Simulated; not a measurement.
# MgCd3Te4: a closer look at a trial structure, part 2 of 3

Aim: for this structure of MgCd3Te4, compute bands, density of states and charges, tighten the relaxation and test it by its phonons.

DFT PBE, scalar-relativistic, plane waves, PAW.

## Step 3: A stricter relaxation, on the response runs' mesh and smearing

Contents of input.yaml:

```yaml
crystal:
  lattice:
    - [4.6695665622, 0.0, 0.0]
    - [0.0, 4.6695665622, 0.0]
    - [0.0, 0.0, 13.1342220825]
  atoms:
    - { symbol: Mg, position: [0.0, 0.0, 0.5] }
    - { symbol: Cd, position: [0.0, 0.0, 0.0] }
    - { symbol: Cd, position: [0.5, 0.5, 0.2524848027] }
    - { symbol: Cd, position: [0.5, 0.5, 0.7475151973] }
    - { symbol: Te, position: [0.5, 0.0, 0.3792830323] }
    - { symbol: Te, position: [0.0, 0.5, 0.6207169677] }
    - { symbol: Te, position: [0.5, 0.0, 0.8737790606] }
    - { symbol: Te, position: [0.0, 0.5, 0.1262209394] }
basis:
  ecutwfc: 420
kpoints:
  mp_grid: { grid: [6, 6, 2] }
hamiltonian:
  xc: pbe
scf:
  occupations: { method: fixed }
output:
  forces: true
  stress: true
  eigenvalues: true
  write_density: true
  write_potential: true
  elf: true
  volumetric_format: npy
relax:
  adjacent_minimum: "off"
  f_tol: 0.001
  max_steps: 60
  cell: { stress_tol: 0.01 }
```

Launch:

```
dft run input.yaml --threads 1 --pin off --max-ram 2560MiB --backend cpu --events-out ev --progress --plain --runs-dir out
```

The program printed:

```text
Warning: RAYON_NUM_THREADS=1 ignored (pool sized by the plan → 1); use --threads N
Engine: dft, x86_64-unknown-linux-gnu
Pseudopotentials: kind: paw
Pseudopotential: Mg, paw, valence charge 10, recommended cutoff 420 eV (normal), Mg.paw
Pseudopotential: Cd, paw, valence charge 20, recommended cutoff 420 eV (normal), Cd.paw
Pseudopotential: Te, paw, valence charge 16, recommended cutoff 420 eV (normal), Te.paw
Functional definition: PBE
  parameter kappa = 0.804
  parameter beta = 0.06672455060314922
  exchange = pbe_x(kappa = kappa, mu = beta*pi^2/3)
  correlation = pbe_c(beta = beta)
Crystal: 8 atoms, lattice volume = 286.390 Å³
Basis set: ecut = 420 eV, 5555 PW (Γ), exchange–correlation on 64×64×180 points (8 copies of the dense FFT grid, shifted against one another)
Bands: 81, of which v1, the nominal top of the filled ones, is band 67 counted from 1 (66 counted from 0)
Symmetry: 8 space group operations
Space group: P-4m2 (ITA 115), of the structure as read, at distance tolerance 6.6e-5 Å
k-points: 20 of 72
Non-local potential: Mg, projectors of the file, l = 0: 3, l = 1: 2, l = 2: 1
Non-local potential: Cd, projectors of the file, l = 0: 3, l = 1: 2, l = 2: 2, l = 3: 1
Non-local potential: Te, projectors of the file, l = 0: 2, l = 1: 2, l = 2: 2, l = 3: 2
PAW form: soft (Blöchl's): semilocal exchange-correlation on the pseudo side does not see the compensation charge
PAW one-centre angular grid: Mg, 110 points (default); XC on 64 Gauss nodes
PAW one-centre angular grid: Cd, 590 points (default); XC on 64 Gauss nodes
PAW one-centre angular grid: Te, 590 points (default); XC on 64 Gauss nodes
Initial density: superposition of atomic densities (neutral atoms: chi_scale 0, normalization atom), corrected by the library's trained network
Initial wavefunctions: pseudopotential atomic-orbital guess
Functional: x = pbe(κ = 0.804, μ = 0.2195149727645171), c = pbe(β = 0.06672455060314922)
SCF iter   1: F=—  HF=-54611.524644 eV  |F-HF|=—  |Δ(HF+E_count)|=         —  Δρ=1.30e-3  dr2=1.66e-2  ethr=1.77e-3  ⟨swp⟩=5.0  Hψ=4982  notcnv=0  defer=232
preconditioner: auto → Resta (q_TF=auto, 2.404 Å⁻¹)  ε∞=3.7  [insulator: Δε(μ)=0.934 eV  Ē_g=10.595 eV  n_scr=74 (ndim 8)  ℏωp=17.3 eV  f_vac=0.190  ε∞_Penn≈3.7]
SCF iter   2: F=—  HF=-54611.522545 eV  |F-HF|=—  |Δ(HF+E_count)|=   2.10e-3  Δρ=6.82e-4  dr2=3.18e-3  ethr=1.24e-5  ⟨swp⟩=2.6  Hψ=2882  notcnv=0  defer=238
SCF iter   3: F=—  HF=-54611.522294 eV  |F-HF|=—  |Δ(HF+E_count)|=   2.51e-4  Δρ=2.00e-4  dr2=2.40e-4  ethr=2.38e-6  ⟨swp⟩=2.0  Hψ=2116  notcnv=0  defer=238
SCF iter   4: F=—  HF=-54611.522407 eV  |F-HF|=—  |Δ(HF+E_count)|=   1.13e-4  Δρ=8.79e-5  dr2=4.55e-5  ethr=1.79e-7  ⟨swp⟩=2.4  Hψ=2357  notcnv=0  defer=238
SCF iter   5: F=—  HF=-54611.522516 eV  |F-HF|=—  |Δ(HF+E_count)|=   1.09e-4  Δρ=3.00e-5  dr2=4.07e-6  ethr=3.40e-8  ⟨swp⟩=2.0  Hψ=2167  notcnv=0  defer=180
SCF iter   6: F=—  HF=-54611.522524 eV  |F-HF|=—  |Δ(HF+E_count)|=   7.21e-6  Δρ=1.68e-5  dr2=7.58e-7  ethr=3.04e-9  ⟨swp⟩=2.0  Hψ=2722  notcnv=0  defer=200
SCF iter   7: F=-54611.522524 eV  HF=-54611.522524 eV  |F-HF|=1.33e-7  |Δ(HF+E_count)|=   3.64e-7  Δρ=4.46e-6  dr2=5.91e-8  ethr=7.46e-11  ⟨swp⟩=15.9  Hψ=15015  notcnv=0
SCF 1 converged in 7 iterations: F = -54611.522524 eV  dr2 = 5.91e-8
relax step   1: F+E_penalty+E_count = -54611.52252410 eV  Δ(F+E_penalty+E_count) = +0.000e0 eV  max|allowed force component| = 3.914e-4 eV/Å  Δτ_max = 0.0000 Å  P = -0.013 GPa  Ω = 286.390 Å³  (7 SCF iters, dr2 threshold 1.00e-7 eV, accepted)
Crystal: 8 atoms, lattice volume = 286.235 Å³
Initial density: handed on by an earlier stage of this run
Initial wavefunctions: those handed on with the density
iter 1 solved again at ethr=5.09e-9 eV; its pass at ethr=3.10e-3 eV (dr2=6.82e-6 eV) is discarded
SCF iter   1: F=—  HF=-54611.522655 eV  |F-HF|=—  |Δ(HF+E_count)|=         —  Δρ=2.48e-5  dr2=2.26e-6  ethr=5.09e-9  ⟨swp⟩=3.0  Hψ=6898  notcnv=0  defer=158
preconditioner: auto → Resta (q_TF=auto, 2.404 Å⁻¹)  ε∞=3.7  [insulator: Δε(μ)=0.960 eV  Ē_g=10.588 eV  n_scr=74 (ndim 8)  ℏωp=17.3 eV  f_vac=0.186  ε∞_Penn≈3.7]
SCF iter   2: F=—  HF=-54611.522571 eV  |F-HF|=—  |Δ(HF+E_count)|=   8.34e-5  Δρ=1.52e-5  dr2=8.53e-7  ethr=1.69e-9  ⟨swp⟩=2.0  Hψ=1618  notcnv=0  defer=158
SCF iter   3: F=—  HF=-54611.522572 eV  |F-HF|=—  |Δ(HF+E_count)|=   1.50e-7  Δρ=2.80e-6  dr2=4.31e-8  ethr=6.37e-10  ⟨swp⟩=2.0  Hψ=2082  notcnv=0  defer=158
SCF iter   4: F=—  HF=-54611.522572 eV  |F-HF|=—  |Δ(HF+E_count)|=   1.96e-8  Δρ=9.09e-7  dr2=4.26e-9  ethr=3.21e-11  ⟨swp⟩=2.0  Hψ=2050  notcnv=0  defer=158
SCF iter   5: F=-54611.522572 eV  HF=-54611.522572 eV  |F-HF|=5.09e-10  |Δ(HF+E_count)|=   4.05e-9  Δρ=3.19e-7  dr2=3.79e-10  ethr=1.00e-12  ⟨swp⟩=11.8  Hψ=11072  notcnv=0
SCF 2 converged in 5 iterations: F = -54611.522572 eV  dr2 = 3.79e-10
relax step   2: F+E_penalty+E_count = -54611.52257163 eV  Δ(F+E_penalty+E_count) = -4.753e-5 eV  max|allowed force component| = 4.284e-4 eV/Å  Δτ_max = 0.0002 Å  P = +0.006 GPa  Ω = 286.235 Å³  energy of the carried Pulay correction = +2.766e-5 eV  (5 SCF iters, dr2 threshold 1.06e-9 eV, accepted)
Crystal: 8 atoms, lattice volume = 286.275 Å³
iter 1 solved again at ethr=1.57e-9 eV; its pass at ethr=3.10e-3 eV (dr2=2.10e-6 eV) is discarded
SCF iter   1: F=—  HF=-54611.522653 eV  |F-HF|=—  |Δ(HF+E_count)|=         —  Δρ=1.51e-5  dr2=7.74e-7  ethr=1.57e-9  ⟨swp⟩=3.0  Hψ=6974  notcnv=0  defer=158
preconditioner: auto → Resta (q_TF=auto, 2.404 Å⁻¹)  ε∞=3.7  [insulator: Δε(μ)=0.959 eV  Ē_g=10.587 eV  n_scr=74 (ndim 8)  ℏωp=17.3 eV  f_vac=0.186  ε∞_Penn≈3.7]
SCF iter   2: F=—  HF=-54611.522569 eV  |F-HF|=—  |Δ(HF+E_count)|=   8.33e-5  Δρ=9.27e-6  dr2=3.01e-7  ethr=5.78e-10  ⟨swp⟩=2.1  Hψ=2519  notcnv=0  defer=158
SCF iter   3: F=—  HF=-54611.522569 eV  |F-HF|=—  |Δ(HF+E_count)|=   7.91e-8  Δρ=1.85e-6  dr2=1.68e-8  ethr=2.25e-10  ⟨swp⟩=2.0  Hψ=2082  notcnv=0  defer=158
SCF iter   4: F=—  HF=-54611.522569 eV  |F-HF|=—  |Δ(HF+E_count)|=   5.81e-9  Δρ=6.78e-7  dr2=1.13e-9  ethr=1.25e-11  ⟨swp⟩=2.0  Hψ=2741  notcnv=0  defer=158
SCF iter   5: F=-54611.522569 eV  HF=-54611.522569 eV  |F-HF|=1.46e-10  |Δ(HF+E_count)|=   1.80e-9  Δρ=2.35e-7  dr2=1.51e-10  ethr=1.00e-12  ⟨swp⟩=11.3  Hψ=10288  notcnv=0
SCF 3 converged in 5 iterations: F = -54611.522569 eV  dr2 = 1.51e-10
relax step   3: F+E_penalty+E_count = -54611.52256949 eV  Δ(F+E_penalty+E_count) = +2.140e-6 eV  max|allowed force component| = 2.856e-4 eV/Å  Δτ_max = 0.0001 Å  P = +0.002 GPa  Ω = 286.275 Å³  energy of the carried Pulay correction = +2.048e-5 eV  (5 SCF iters, dr2 threshold 4.51e-10 eV, accepted)
Initial wavefunctions: pseudopotential atomic-orbital guess (no wavefunctions were taken with the density)
iter 1 solved again at ethr=1.32e-7 eV; its pass at ethr=3.10e-3 eV (dr2=1.77e-4 eV) is discarded
SCF iter   1: F=—  HF=-54611.522387 eV  |F-HF|=—  |Δ(HF+E_count)|=         —  Δρ=2.56e-5  dr2=4.16e-8  ethr=1.32e-7  ⟨swp⟩=4.0  Hψ=9709  notcnv=0  defer=236
eigensolver tolerance schedule: the retry pair's looser diagonalisation over-reported the residual by 4247.83 of it (diagonalisation noise at 0.22 of the residual, at the tolerance the schedule requests for it); recorded, not acted on — ethr = c·dr2/N_el stays at c = 1.0e-1
preconditioner: auto → Resta (q_TF=auto, 2.404 Å⁻¹)  ε∞=3.7  [insulator: Δε(μ)=0.959 eV  Ē_g=10.596 eV  n_scr=74 (ndim 8)  ℏωp=17.3 eV  f_vac=0.186  ε∞_Penn≈3.7]
SCF iter   2: F=—  HF=-54611.522505 eV  |F-HF|=—  |Δ(HF+E_count)|=   1.18e-4  Δρ=1.29e-5  dr2=1.06e-8  ethr=3.11e-11  ⟨swp⟩=3.0  Hψ=3344  notcnv=0  defer=228
SCF iter   3: F=—  HF=-54611.522536 eV  |F-HF|=—  |Δ(HF+E_count)|=   3.08e-5  Δρ=1.58e-6  dr2=6.41e-10  ethr=7.93e-12  ⟨swp⟩=2.0  Hψ=2729  notcnv=0  defer=228
SCF iter   4: F=—  HF=-54611.522536 eV  |F-HF|=—  |Δ(HF+E_count)|=   4.26e-7  Δρ=1.16e-7  dr2=3.02e-11  ethr=1.00e-12  ⟨swp⟩=2.1  Hψ=2471  notcnv=0  defer=228
SCF iter   5: F=—  HF=-54611.522536 eV  |F-HF|=—  |Δ(HF+E_count)|=  1.75e-10  Δρ=4.99e-8  dr2=6.93e-12  ethr=1.00e-12  ⟨swp⟩=14.8  Hψ=10450  notcnv=0
SCF iter   6: F=-54611.522536 eV  HF=-54611.522536 eV  |F-HF|=7.28e-12  |Δ(HF+E_count)|=    0.00e0  Δρ=1.29e-8  dr2=9.07e-13  ethr=1.00e-12  ⟨swp⟩=5.2  Hψ=6069  notcnv=0
SCF 4 converged in 6 iterations: F = -54611.522536 eV  dr2 = 9.07e-13
relax step   4: F+E_penalty+E_count = -54611.52253642 eV  Δ(F+E_penalty+E_count) = +3.307e-5 eV  max|allowed force component| = 2.847e-4 eV/Å  Δτ_max = 0.0000 Å  P = +0.002 GPa  Ω = 286.275 Å³  stress off target by 2.79e-3 GPa  SCF on the basis re-selected at this cell (its energy is not comparable with the rows above)  (6 SCF iters)
basis re-selected at this cell: Δ(F+E_penalty+E_count) = +3.307e-5 eV, ΔP = +0.000 GPa vs the last step (what re-selecting the basis moved, of the pressure what is left beyond the Pulay correction that the steps carried, after the strain that the cell walked since its last selection, with what the two solves' SCF thresholds leave and, on support functions, any second-order correction that the steps lacked; it is no measure of the basis error at this ecutwfc). This SCF's stress stands 2.79e-3 GPa from its target on what of the cell is left free (relax.cell.stress_tol is 1.00e-2 GPa) and its largest allowed force component is 2.85e-4 eV/Å (relax.f_tol is 1.00e-3 eV/Å): within both
SCF converged after 6 iterations
Free energy (F): -54611.522536 eV
Harris-Foulkes:  -54611.522536 eV  (|F-HF|=7.28e-12)
Internal energy: -54611.522536 eV  (E = F + TS)
E sigma→0 (E₀):  -54611.522536 eV
Fermi energy:    6.021781 eV
--- Per-component energies (eV) ---
  E_band       = -3130.451898
  E_kinetic    = 2309.632656
  E_local      = -20509.921335  (includes V_loc(G=0)·N_el)
  E_nonlocal   = -1044.297217
  E_hartree    = 10201.553650
  E_xc         = -1054.383384
  E_vxc        = -1116.161629  (∫ρ·V_xc dr)
  E_paw        = -31194.052023  (= ΣΔE_a)
  E_vpaw       = -3172.811075  (= ΣTr[D̂ρ^β])
  E_aug_tail   = -0.000707  (compensation charges beyond the density's cutoff)
  E_ewald      = -13320.054177
  E_smearing   = -0.000000  (= −TS)
  E_closure    = 0.000000  (closes the sum)
  Σ components = -54611.522536   (vs F -54611.522536, Δ=0.00e0)
--- Forces (eV/Å), atoms counted from 1 ---
  atom   1  Mg    -0.00000000    -0.00000000     0.00000000
  atom   2  Cd    -0.00000000    -0.00000000     0.00000000
  atom   3  Cd    -0.00000000    -0.00000000     0.00004995
  atom   4  Cd    -0.00000000    -0.00000000    -0.00004995
  atom   5  Te     0.00000000     0.00000000    -0.00028468
  atom   6  Te     0.00000000     0.00000000     0.00028468
  atom   7  Te     0.00000000     0.00000000    -0.00022858
  atom   8  Te     0.00000000     0.00000000     0.00022858
  max |Σ_I F_I| component: 3.00e-16 eV/Å
--- Stress (GPa, compression-positive) ---
        0.001242      -0.000000      -0.000000
       -0.000000       0.001242      -0.000000
       -0.000000      -0.000000       0.002793
  P = ⅓ Tr σ = 0.0018 GPa (0.018 kbar)
--- Band table (eV; the first three rows and the last of 20) ---
  k-point 0: bands = ["-95.8555", "-95.8555", "-95.8463", "-69.4978", "-56.9183", "-56.9183", "-56.9180", "-56.9180", "-56.9174", "-56.9174", "-56.9089", "-56.9089", "-56.9079", "-36.2556", "-36.2504", "-36.2504", "-29.7565", "-29.7565", "-29.7562", "-29.7562", "-29.7554", "-29.7553", "-29.7510", "-29.7510", "-29.7491", "-29.7489", "-29.6219", "-29.6218", "-29.6213", "-29.6213", "-29.5983", "-29.5981", "-29.5874", "-29.5874", "-29.5817", "-29.5816", "-4.6672", "-4.4191", "-4.4108", "-4.0913", "-1.9373", "-1.9373", "-1.8952", "-1.8952", "-1.8952", "-1.8410", "-1.8410", "-1.8148", "-1.7704", "-1.7653", "-1.7340", "-1.7280", "-1.7150", "-1.7139", "-1.4279", "2.2338", "3.4296", "3.8412", "4.4437", "4.4437", "5.0198", "5.0198", "5.1943", "5.1943", "5.9957", "6.0218", "6.0218", "6.9808", "8.7619", "8.8342", "9.0115", "9.3855", "9.5234", "9.5762", "10.8440", "10.8440", "10.8529", "12.4276", "12.4276", "12.6317", "12.6317"]
  k-point 1: bands = ["-95.8555", "-95.8555", "-95.8463", "-69.4978", "-56.9183", "-56.9183", "-56.9180", "-56.9180", "-56.9174", "-56.9174", "-56.9089", "-56.9089", "-56.9079", "-36.2556", "-36.2504", "-36.2504", "-29.7565", "-29.7565", "-29.7562", "-29.7562", "-29.7555", "-29.7553", "-29.7510", "-29.7510", "-29.7491", "-29.7489", "-29.6219", "-29.6218", "-29.6213", "-29.6213", "-29.5983", "-29.5981", "-29.5874", "-29.5874", "-29.5817", "-29.5816", "-4.6246", "-4.5530", "-4.3021", "-4.1084", "-1.9379", "-1.9379", "-1.9090", "-1.8939", "-1.8939", "-1.8416", "-1.8416", "-1.8138", "-1.7802", "-1.7508", "-1.7340", "-1.7280", "-1.7150", "-1.6712", "-1.4689", "2.4754", "2.8070", "4.5632", "4.5632", "4.6856", "4.6856", "4.7169", "5.1175", "5.5988", "5.5988", "5.8199", "5.8199", "7.9366", "8.2560", "8.8022", "9.0407", "9.1648", "9.2564", "10.2589", "10.2956", "11.2662", "11.2662", "11.4207", "11.4207", "13.4961", "13.6227"]
  k-point 2: bands = ["-95.8555", "-95.8555", "-95.8463", "-69.4978", "-56.9183", "-56.9183", "-56.9180", "-56.9180", "-56.9174", "-56.9174", "-56.9090", "-56.9089", "-56.9079", "-36.2556", "-36.2504", "-36.2504", "-29.7565", "-29.7565", "-29.7562", "-29.7562", "-29.7554", "-29.7552", "-29.7510", "-29.7509", "-29.7491", "-29.7490", "-29.6219", "-29.6217", "-29.6214", "-29.6213", "-29.5983", "-29.5982", "-29.5875", "-29.5874", "-29.5817", "-29.5815", "-4.6069", "-4.3948", "-4.3716", "-4.0887", "-1.9311", "-1.9170", "-1.9045", "-1.8954", "-1.8628", "-1.8480", "-1.8241", "-1.7868", "-1.7653", "-1.7493", "-1.7379", "-1.7316", "-1.7205", "-1.6754", "-1.3969", "2.2846", "3.0901", "3.4203", "4.0483", "4.5651", "4.8175", "5.0829", "5.0869", "5.1657", "5.2522", "5.7126", "5.9608", "7.9011", "8.8382", "8.9304", "9.2874", "9.8073", "10.1885", "10.2774", "10.6911", "10.9778", "11.2620", "11.7225", "11.8959", "12.0722", "12.2763"]
  k-point 19: bands = ["-95.8555", "-95.8555", "-95.8463", "-69.4978", "-56.9183", "-56.9183", "-56.9180", "-56.9180", "-56.9175", "-56.9175", "-56.9090", "-56.9090", "-56.9079", "-36.2556", "-36.2505", "-36.2505", "-29.7568", "-29.7566", "-29.7564", "-29.7562", "-29.7547", "-29.7547", "-29.7507", "-29.7507", "-29.7492", "-29.7492", "-29.6218", "-29.6213", "-29.6213", "-29.6213", "-29.5984", "-29.5984", "-29.5881", "-29.5873", "-29.5812", "-29.5812", "-4.2627", "-4.2627", "-4.0340", "-4.0340", "-1.8409", "-1.8409", "-1.8393", "-1.8338", "-1.8214", "-1.8076", "-1.7881", "-1.7740", "-1.7438", "-1.7232", "-1.7190", "-1.5415", "-1.5415", "-1.2788", "-1.2788", "2.1287", "2.1820", "2.2005", "2.8175", "4.1301", "4.2500", "4.2607", "4.2809", "4.3146", "4.3146", "4.3498", "4.3498", "9.1224", "9.3361", "9.3361", "9.3756", "9.4051", "9.5524", "9.5524", "10.1572", "13.3465", "13.3465", "13.3853", "13.5344", "13.5381", "13.5381"]
--- Relaxed structure (3 steps of the walk, 3 accepted, 1 SCFs on fresh bases) ---
  F+E_penalty+E_count = -54611.52253642 eV   max|allowed force component| = 2.847e-4 eV/Å   (the final SCF, on the basis selected at the relaxed cell)
  cell:  # Å, volume = 286.2751 Å³
    - [4.666792803307146, -6.821835273659462e-34, -3.3312182730857335e-19]
    - [-6.821835273659462e-34, 4.666792803307146, 3.68379104777611e-33]
    - [-9.36981195603229e-19, 1.0361503382065825e-32, 13.144574897286525]
  atoms:
    - { symbol: Mg, position: [3.803711640164791e-33, -1.855993406304369e-34, 0.49999999999999994] }
    - { symbol: Cd, position: [1.2167067885773084e-33, -2.0622148958937432e-35, -2.5796212122308737e-22] }
    - { symbol: Cd, position: [0.49999999999999994, 0.49999999999999994, 0.25248060463339816] }
    - { symbol: Cd, position: [0.49999999999999994, 0.49999999999999994, 0.7475193953666017] }
    - { symbol: Te, position: [0.49999999999999994, 3.093322343840615e-34, 0.37927719110407876] }
    - { symbol: Te, position: [-4.560157016938438e-22, 0.49999999999999994, 0.6207228088959211] }
    - { symbol: Te, position: [0.49999999999999994, 3.093322343840615e-34, 0.8737783731354022] }
    - { symbol: Te, position: [-5.366960038051702e-23, 0.49999999999999994, 0.12622162686459748] }
```

Run time: 63 s. Hardware: 1 thread of AMD EPYC 9R45 (Zen 5), shared host; peak memory 0.7 GiB.

Step by step:

| step | energy from step 1 (eV/cell) | largest force component (eV/Å) | pressure (GPa) | volume (Å³) |
| --- | --- | --- | --- | --- |
| 1 | 0.0000 | 0.0004 | -0.01 | 286.39 |
| 2 | 0.0000 | 0.0004 | 0.01 | 286.24 |
| 3 | 0.0000 | 0.0003 | 0.00 | 286.28 |
| 4 | 0.0000 | 0.0003 | 0.00 | 286.28 |

Step 1 is the start. Step 4 repeats the geometry before it on a plane-wave basis chosen anew for that cell, so its energy need not be comparable with the rows above.

|  | before | after | change |
| --- | --- | --- | --- |
| a (Å) | 4.670 | 4.667 | -0.1 % |
| b (Å) | 4.670 | 4.667 | -0.1 % |
| c (Å) | 13.134 | 13.145 | +0.1 % |
| volume (Å³/atom) | 35.80 | 35.78 | 0.0 % |
| shortest distance (Å) | 2.822 | 2.822 | 0.0 % |
| space group (0.01 Å) | P-4m2 | P-4m2 | same |

Forces and stress were held to the start's 8 operations: a distortion of lower symmetry was not tested.

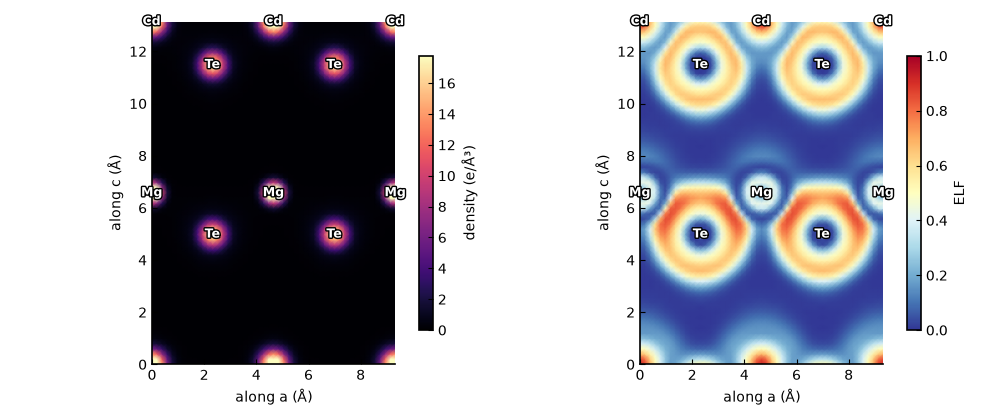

Density (left) and ELF (right) in a lattice plane of the grid's cell (edges 4.67 and 13.14 Å, at 0.000 of the third edge), which holds Mg and Cd and Te. Only atoms in the plane are labelled; the density scale stops at 17.77 e/Å³. Both are smooth fields of the valence electrons: close to the nuclei they are not physical.

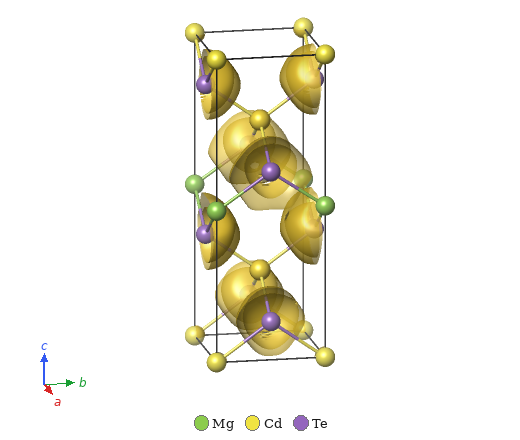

Surface of ELF = 0.63, drawn in one cell.

Outside the cores ELF peaks at 0.85 on the Te–Mg line, 1.4 Å from Te; 0.69 beside Te, off the lines to its neighbours, 1.3 Å from Te; 0.68 on the Te–Cd line, 1.3 Å from Te.

(Continued in part 3 of 3.)
